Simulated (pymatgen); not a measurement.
# Li₉NS₃: powder lines when the lattice is scaled

Li₉NS₃, cubic, space group Pm3̄m (No. 221), a = 5.456 Å (computed by DFT). Kinematic patterns for X-rays of 0.3542 Å, computed for this cell and for copies with all axes scaled by −2.0 % and +2.0 %.

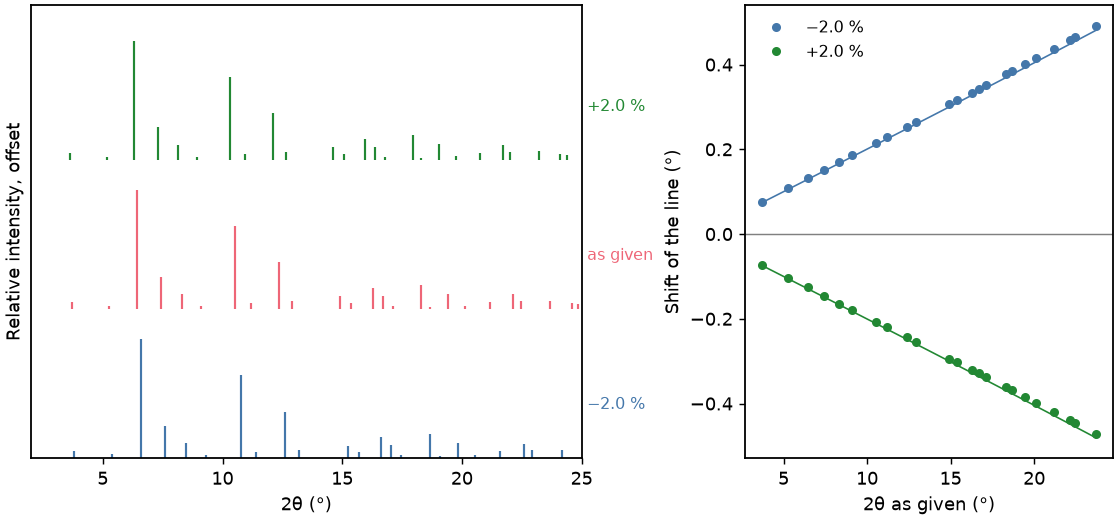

When every axis shrinks by 2.0 %, (100) at 3.72° moves by 0.08° and (620) at 23.69° by 0.49°. Differentiating Bragg's law gives Δ(2θ) = −2 tan θ · Δd/d (the curves on the right), so the same strain shifts lines at high angles most. That's why lattice constants are best taken from them. The structure is taken as given: this run doesn't tell whether it is the form that the compound takes at room conditions.

What the underlying runs cost (pymatgen, X-ray powder pattern, Li9S3N): 3 runs, 1.4 s each, on 1 thread of Arm Neoverse V2, shared host.
